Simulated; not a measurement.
Run report: FePt3, band-structure calculation (part 1 of 2)

- system: FePt3 (Pm-3m, 4 atoms in the cell)
- method: DFT, PBE, PAW with the program's default frozen-core files, scalar-relativistic, spin-polarised

The structure derives from an entry of the Crystallography Open Database. It belongs to a series of runs on one base structure; here: exchange couplings and spin waves by the force theorem, PAW files. Figures and captions count atoms from 1; the log counts them from 0 in places.

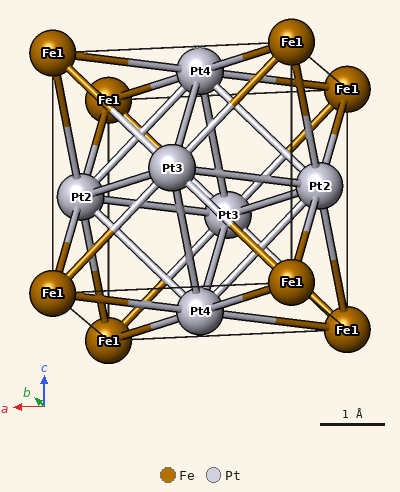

Figure 1. The input geometry (ball-and-stick view of the cell of the calculation, seen at an oblique angle; atoms are numbered from 1 in the order of the input). Near neighbours in the crystal (not all of them lie inside the picture): Fe has 12 Pt at 2.73 Å; Pt has 4 Fe at 2.73 Å and 8 Pt at 2.73 Å.

## Input
```yaml
crystal:
  lattice:
    - [3.864, 0.0, 0.0]
    - [0.0, 3.864, 0.0]
    - [0.0, 0.0, 3.864]
  atoms:
    - { symbol: Fe, position: [0.0, 0.0, 0.0], spin: 3.2 }
    - { symbol: Pt, position: [0.0, 0.5, 0.5], spin: 0.3 }
    - { symbol: Pt, position: [0.5, 0.0, 0.5], spin: 0.3 }
    - { symbol: Pt, position: [0.5, 0.5, 0.0], spin: 0.3 }
magnetization:
  spin_polarized: true
kpoints:
  mp_grid: { grid: [8, 8, 8] }
  band_path:
    path:
      - [0.0, 0.0, 0.0]
      - [0.0, 0.5, 0.0]
      - [0.5, 0.5, 0.0]
      - [0.0, 0.0, 0.0]
      - [0.5, 0.5, 0.5]
      - [0.0, 0.5, 0.0]
      - [0.5, 0.5, 0.5]
      - [0.5, 0.5, 0.0]
    npoints: 8
scf:
  occupations: { method: fermi_dirac, width: 0.05 }
  lower_state_search: "off"
hamiltonian:
  xc: pbe
  pseudopotentials: { kind: paw }
output:
  eigenvalues: false
  eigenstates:
    nscf_kmesh: { grid: [8, 8, 8] }
    top_band: c45
    exchange_couplings: { magnetic: [{ species: Fe }] }
  write_density: true
  write_potential: true
  elf: true
  volumetric_format: npy
```

Hardware: 2 threads of Arm Neoverse N1, 24 GiB of memory available, shared host.

Command:
```bash
dft run input.yaml --threads 2 --pin off --max-ram 6144MiB --backend cpu --events-out ev --progress --plain --runs-dir out
```

## The program's output
```
settings of this run that can trade accuracy for cost: output.eigenvalues: false. Do not mix this run's numbers with those of runs without the same settings; the input reference describes each key
Engine: dft, aarch64-unknown-linux-gnu
Pseudopotentials: kind: paw
Pseudopotential: Fe, paw, valence charge 16, recommended cutoff 420 eV (normal), Fe.paw
Pseudopotential: Pt, paw, valence charge 18, recommended cutoff 420 eV (normal), Pt.paw
Functional definition: PBE
  parameter kappa = 0.804
  parameter beta = 0.06672455060314922
  exchange = pbe_x(kappa = kappa, mu = beta*pi^2/3)
  correlation = pbe_c(beta = beta)
Crystal: 4 atoms, lattice volume = 57.691 Å³
Basis set: ecut = 420 eV, 1141 PW (Γ)
Bands: 45, of which v1, the nominal top of the filled ones, is band 35 counted from 1 (34 counted from 0)
Symmetry: 48 space group operations
Space group: Pm-3m (ITA 221), of the structure as read, at distance tolerance 3.9e-5 Å
Magnetic group: BNS 221.92 (UNI 1594), of the structure as read, at distance tolerance 3.9e-5 Å
k-points: 35 of 512
Non-local potential: Fe, projectors of the file, l = 0: 3, l = 1: 2, l = 2: 3, l = 3: 1
Non-local potential: Pt, projectors of the file, l = 0: 3, l = 1: 2, l = 2: 2, l = 3: 1
PAW form: soft (Blöchl's): semilocal exchange-correlation on the pseudo side does not see the compensation charge
PAW one-centre angular grid: Fe, 590 points (default); XC on 64 Gauss nodes
PAW one-centre angular grid: Pt, 590 points (default); XC on 64 Gauss nodes
Initial density: superposition of atomic densities (chi_scale 0.1, normalization cell)
Starting moments: Σ|m| = 4.1 μB on 4 of 4 sites
Initial wavefunctions: pseudopotential atomic-orbital guess
Functional: x = pbe(κ = 0.804, μ = 0.2195149727645171), c = pbe(β = 0.06672455060314922)
SCF iter   1: F=—  HF=-42054.615892 eV  |F-HF|=—  |Δ(HF+E_count)|=         —  Δρ=2.15e-1 (↑7.92e-2 ↓2.15e-1)  dr2=6.08e1  dr2_m=4.03e0  M=2.274 μB ∫|m|=2.324 μB  β_m=0.30  ethr=3.10e-3  ⟨swp⟩=5.9  Hψ=10538  notcnv=0  defer=6
preconditioner: auto → Kerker (q_TF=auto, 2.818 Å⁻¹)  [metal: Δε(μ)=0.002 eV  Ē_g=9.326 eV  σ=0.050 eV  W_gap=0.01  n_scr=26 (ndim 8)  ℏωp=30.1 eV  f_vac=0.000  D(μ)=4.58/eV (n_scr^D=56)]
spin=Collinear: Kerker preconditioning applied to the charge; magnetization (m = ρ↑ − ρ↓) channel mixes plain (no charge-response kernel on spin).
SCF iter   2: F=—  HF=-42053.646833 eV  |F-HF|=—  |Δ(HF+E_count)|=   9.69e-1  Δρ=1.62e-1 (↑1.08e-1 ↓1.62e-1)  dr2=3.76e1  dr2_m=5.59e-1  M=3.955 μB ∫|m|=3.985 μB  β_m=0.30  ethr=3.10e-3  ⟨swp⟩=3.5  Hψ=7073  notcnv=0  defer=149
SCF iter   3: F=—  HF=-42050.490847 eV  |F-HF|=—  |Δ(HF+E_count)|=    3.16e0  Δρ=3.70e-2 (↑2.25e-2 ↓3.70e-2)  dr2=1.49e0  dr2_m=1.14e-1  M=3.719 μB ∫|m|=3.788 μB  β_m=1.00  ethr=3.10e-3  ⟨swp⟩=3.1  Hψ=6849  notcnv=0  defer=145
SCF iter   4: F=—  HF=-42050.207581 eV  |F-HF|=—  |Δ(HF+E_count)|=   2.83e-1  Δρ=2.34e-2 (↑2.34e-2 ↓1.64e-2)  dr2=7.52e-1  dr2_m=9.21e-3  M=3.716 μB ∫|m|=3.863 μB  β_m=1.00  ethr=2.13e-3  ⟨swp⟩=2.2  Hψ=6123  notcnv=0  defer=146
SCF iter   5: F=—  HF=-42050.296236 eV  |F-HF|=—  |Δ(HF+E_count)|=   8.87e-2  Δρ=6.16e-2 (↑1.07e-2 ↓6.16e-2)  dr2=2.59e0  dr2_m=5.37e-1  M=4.363 μB ∫|m|=4.503 μB  β_m=1.00  ethr=1.07e-3  ⟨swp⟩=2.3  Hψ=5478  notcnv=0  defer=147
SCF iter   6: F=—  HF=-42050.123036 eV  |F-HF|=—  |Δ(HF+E_count)|=   1.73e-1  Δρ=4.20e-2 (↑1.18e-2 ↓4.20e-2)  dr2=9.78e-1  dr2_m=3.19e-1  M=3.841 μB ∫|m|=4.013 μB  β_m=0.30  ethr=1.07e-3  ⟨swp⟩=2.3  Hψ=4440  notcnv=0  defer=149
SCF iter   7: F=—  HF=-42050.182098 eV  |F-HF|=—  |Δ(HF+E_count)|=   5.91e-2  Δρ=9.25e-3 (↑6.57e-3 ↓9.25e-3)  dr2=1.98e-1  dr2_m=2.65e-3  M=4.236 μB ∫|m|=4.393 μB  β_m=1.00  ethr=1.07e-3  ⟨swp⟩=2.0  Hψ=3554  notcnv=0  defer=150
SCF iter   8: F=—  HF=-42050.219217 eV  |F-HF|=—  |Δ(HF+E_count)|=   3.71e-2  Δρ=7.02e-3 (↑6.13e-3 ↓7.02e-3)  dr2=1.38e-1  dr2_m=3.76e-4  M=4.252 μB ∫|m|=4.416 μB  β_m=1.00  ethr=2.83e-4  ⟨swp⟩=1.5  Hψ=3567  notcnv=0  defer=149
SCF iter   9: F=—  HF=-42050.239019 eV  |F-HF|=—  |Δ(HF+E_count)|=   1.98e-2  Δρ=1.23e-2 (↑3.72e-3 ↓1.23e-2)  dr2=8.22e-2  dr2_m=3.13e-2  M=4.094 μB ∫|m|=4.267 μB  β_m=0.30  ethr=1.97e-4  ⟨swp⟩=2.0  Hψ=3604  notcnv=0  defer=150
SCF iter  10: F=—  HF=-42050.251799 eV  |F-HF|=—  |Δ(HF+E_count)|=   1.28e-2  Δρ=1.54e-3 (↑1.54e-3 ↓7.10e-4)  dr2=2.85e-3  dr2_m=2.14e-4  M=4.190 μB ∫|m|=4.360 μB  β_m=0.30  ethr=1.17e-4  ⟨swp⟩=1.5  Hψ=3311  notcnv=0  defer=149
SCF iter  11: F=—  HF=-42050.258470 eV  |F-HF|=—  |Δ(HF+E_count)|=   6.67e-3  Δρ=9.33e-4 (↑9.33e-4 ↓6.27e-4)  dr2=1.00e-3  dr2_m=1.13e-4  M=4.192 μB ∫|m|=4.364 μB  β_m=0.30  ethr=4.07e-6  ⟨swp⟩=2.0  Hψ=3961  notcnv=0  defer=149
Mixer restart at iter 11: flushing history
spin-set hold released at iteration 11 (site moments contracting): the magnetisation degrees of freedom join the quasi-Newton model from the next iteration; the mixer history was flushed
SCF iter  12: F=—  HF=-42050.262078 eV  |F-HF|=—  |Δ(HF+E_count)|=   3.61e-3  Δρ=7.45e-4 (↑4.17e-4 ↓7.45e-4)  dr2=1.35e-4  dr2_m=1.35e-4  M=4.188 μB ∫|m|=4.361 μB  β_m=0.55  ethr=1.43e-6  ⟨swp⟩=2.0  Hψ=4224  notcnv=0  defer=149
SCF iter  13: F=—  HF=-42050.267524 eV  |F-HF|=—  |Δ(HF+E_count)|=   5.45e-3  Δρ=7.15e-3 (↑1.62e-3 ↓7.15e-3)  dr2=4.70e-2  dr2_m=5.46e-3  M=4.258 μB ∫|m|=4.430 μB  β_m=0.18  ethr=1.93e-7  ⟨swp⟩=2.7  Hψ=5640  notcnv=0  defer=149  recentre
SCF iter  14: F=—  HF=-42050.265088 eV  |F-HF|=—  |Δ(HF+E_count)|=   2.44e-3  Δρ=6.20e-4 (↑4.11e-4 ↓6.20e-4)  dr2=1.65e-4  dr2_m=1.13e-4  M=4.204 μB ∫|m|=4.378 μB  β_m=0.59  ethr=1.93e-7  ⟨swp⟩=2.1  Hψ=5586  notcnv=0  defer=149
SCF iter  15: F=—  HF=-42050.266070 eV  |F-HF|=—  |Δ(HF+E_count)|=   9.82e-4  Δρ=6.07e-4 (↑1.06e-4 ↓6.07e-4)  dr2=2.75e-4  dr2_m=3.96e-5  M=4.211 μB ∫|m|=4.387 μB  β_m=0.79  ethr=1.93e-7  ⟨swp⟩=2.0  Hψ=5317  notcnv=0  defer=149
SCF iter  16: F=—  HF=-42050.266067 eV  |F-HF|=—  |Δ(HF+E_count)|=   2.77e-6  Δρ=3.08e-4 (↑5.73e-5 ↓3.08e-4)  dr2=7.54e-5  dr2_m=9.25e-6  M=4.212 μB ∫|m|=4.389 μB  β_m=0.90  ethr=1.93e-7  ⟨swp⟩=1.0  Hψ=3001  notcnv=0  defer=149
SCF iter  17: F=—  HF=-42050.266067 eV  |F-HF|=—  |Δ(HF+E_count)|=   2.81e-8  Δρ=7.24e-5 (↑2.41e-5 ↓7.24e-5)  dr2=5.70e-6  dr2_m=4.30e-7  M=4.216 μB ∫|m|=4.393 μB  β_m=0.95  ethr=1.08e-7  ⟨swp⟩=1.0  Hψ=3011  notcnv=0  defer=149
SCF iter  18: F=—  HF=-42050.266067 eV  |F-HF|=—  |Δ(HF+E_count)|=   1.18e-7  Δρ=3.16e-5 (↑1.06e-5 ↓3.16e-5)  dr2=1.12e-6  dr2_m=8.48e-8  M=4.215 μB ∫|m|=4.392 μB  β_m=0.92  ethr=8.14e-9  ⟨swp⟩=1.0  Hψ=3001  notcnv=0  defer=149
SCF iter  19: F=-42050.266067 eV  HF=-42050.266067 eV  |F-HF|=7.15e-9  |Δ(HF+E_count)|=   4.20e-8  Δρ=4.10e-6 (↑1.33e-6 ↓4.10e-6)  dr2=1.01e-8  dr2_m=3.39e-9  M=4.215 μB ∫|m|=4.392 μB  ethr=1.43e-10  ⟨swp⟩=6.5  Hψ=9088  notcnv=0
SCF 1 converged in 19 iterations: F = -42050.266067 eV  dr2 = 1.01e-8
  greatest PAW one-centre occupation: 1.003 electrons in one spin orbital (limit 2), on the Fe atom at site 0 (counted from 0), in its partial waves of l = 1
```

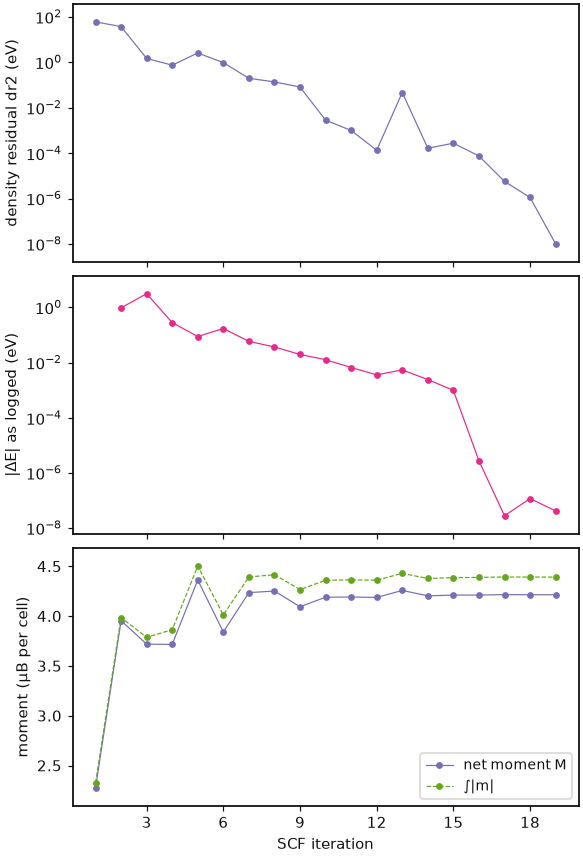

Figure 2. Convergence of the self-consistent field: density residual dr2, size of the energy change and magnetic moment against the SCF iteration. The residual falls unevenly and jumps up by a factor of two or more 2 times on the way down. The net moment goes from 2.3 to 4.2 μB per cell.

```
NSCF: frozen V_eff on 57 k-points
NSCF: frozen V_eff on 35 k-points
Exchange couplings: 0 of 2 parts done
Exchange couplings: 1 of 2 parts done
Exchange couplings: 0 of 3 parts done
Exchange couplings: 1 of 3 parts done
Exchange couplings: 2 of 3 parts done
SCF converged after 19 iterations
Magnetization: 4.2152 μB (37.1076 up, 32.8924 down)
Absolute magnetization: 4.3928 μB (∫|ρ↑−ρ↓|, with the PAW one-centre terms)
Spin contamination: 0.1145 ħ² per cell (⟨S²⟩ above its minimum at these occupations)
Per-site moments (μB) at R_I (Å): [(3.237825321878519, 1.127057498533238), (0.3442966667514922, 1.127057498533238), (0.3442966667514914, 1.127057498533238), (0.3442966667514915, 1.127057498533238)]
Free energy (F): -42050.266067 eV
Harris-Foulkes:  -42050.266067 eV  (|F-HF|=7.15e-9)
Internal energy: -42050.227702 eV  (E = F + TS)
E sigma→0 (E₀):  -42050.246885 eV
Entropy (-TS):   -0.038365 eV (-9.591 meV/atom)
Fermi energy:    22.327529 eV
--- Per-component energies (eV) ---
  E_band       = -622.634650
  E_kinetic    = 2260.491437
  E_local      = -6565.043309  (includes V_loc(G=0)·N_el)
  E_nonlocal   = 822.186789
  E_hartree    = 2544.227215
  E_xc         = -903.796746
  E_vxc        = -1061.085948  (∫ρ·V_xc dr)
  E_paw        = -29730.502130  (= ΣΔE_a)
  E_vpaw       = -1167.638148  (= ΣTr[D̂ρ^β])
  E_aug_tail   = 0.001453  (compensation charges beyond the density's cutoff)
  E_ewald      = -10477.792411
  E_smearing   = -0.038365  (= −TS)
  E_closure    = 0.000000  (closes the sum)
  Σ components = -42050.266067   (vs F -42050.266067, Δ=0.00e0)
--- Band table (eV; the first three rows and the last of 70) ---
  k-point 0 ↑: bands = ["-76.4623", "-76.4209", "-76.4209", "-67.2874", "-33.3230", "-33.3230", "-33.3230", "-30.8904", "-30.8904", "-30.8904", "-30.6460", "-30.6460", "-30.6460", "-30.5195", "-30.5195", "-30.5195", "12.0912", "14.8380", "15.4789", "15.4789", "15.7004", "15.7004", "15.7004", "18.4084", "18.4084", "18.4084", "19.8583", "19.8583", "21.2869", "21.2869", "21.2869", "21.4316", "21.4316", "22.2380", "22.7349", "22.7349", "22.7349", "23.8270", "23.8270", "23.8270", "30.7061", "30.7061", "31.9569", "33.0900", "33.0900"]
  k-point 1 ↑: bands = ["-76.4609", "-76.4223", "-76.4209", "-67.2874", "-33.3227", "-33.3227", "-33.3226", "-30.8828", "-30.8828", "-30.8775", "-30.6482", "-30.6482", "-30.6465", "-30.5348", "-30.5255", "-30.5255", "12.2986", "14.9733", "15.5427", "15.6375", "15.7767", "15.8226", "15.8226", "18.2974", "18.4941", "18.4941", "19.7584", "19.8865", "20.8199", "20.8199", "21.2108", "21.2771", "21.3843", "22.0225", "22.0225", "22.0518", "22.7354", "22.9097", "24.9032", "24.9032", "30.6103", "30.6989", "32.5955", "33.1826", "33.1826"]
  k-point 2 ↑: bands = ["-76.4570", "-76.4261", "-76.4209", "-67.2874", "-33.3220", "-33.3220", "-33.3217", "-30.8627", "-30.8627", "-30.8402", "-30.6552", "-30.6552", "-30.6480", "-30.5779", "-30.5401", "-30.5401", "12.8950", "15.3236", "15.6956", "15.9936", "16.0741", "16.1845", "16.1845", "17.9964", "18.7489", "18.7489", "19.4901", "19.7580", "19.7580", "19.9608", "20.6007", "21.1804", "21.1986", "21.2419", "21.2419", "21.2558", "21.6182", "22.7367", "26.5348", "26.5348", "30.0585", "30.3691", "32.7077", "32.7077", "33.1968"]
  k-point 34 ↓: bands = ["-76.2254", "-76.2254", "-76.2254", "-63.5927", "-30.7862", "-30.5983", "-30.5983", "-30.5983", "-30.3077", "-30.3077", "-30.2582", "-30.2582", "-30.2582", "-29.6881", "-29.6881", "-29.6881", "15.3123", "15.3284", "15.3284", "15.3284", "18.3321", "18.3321", "18.3321", "19.2325", "19.2325", "19.2325", "19.9955", "19.9955", "21.5609", "21.5609", "21.5609", "21.7534", "22.5398", "22.5398", "22.5398", "23.1295", "23.1295", "23.1295", "23.3729", "23.3729", "28.0198", "28.0198", "28.0198", "29.8707", "37.0102"]
settings of this run that can trade accuracy for cost: output.eigenvalues: false. Do not mix this run's numbers with those of runs without the same settings; the input reference describes each key
```

Cost: the run behind this (4 atoms in its input) took 4.3 min of wall time on 2 threads of Arm Neoverse N1. The machine was shared with other jobs. The program was a development build.
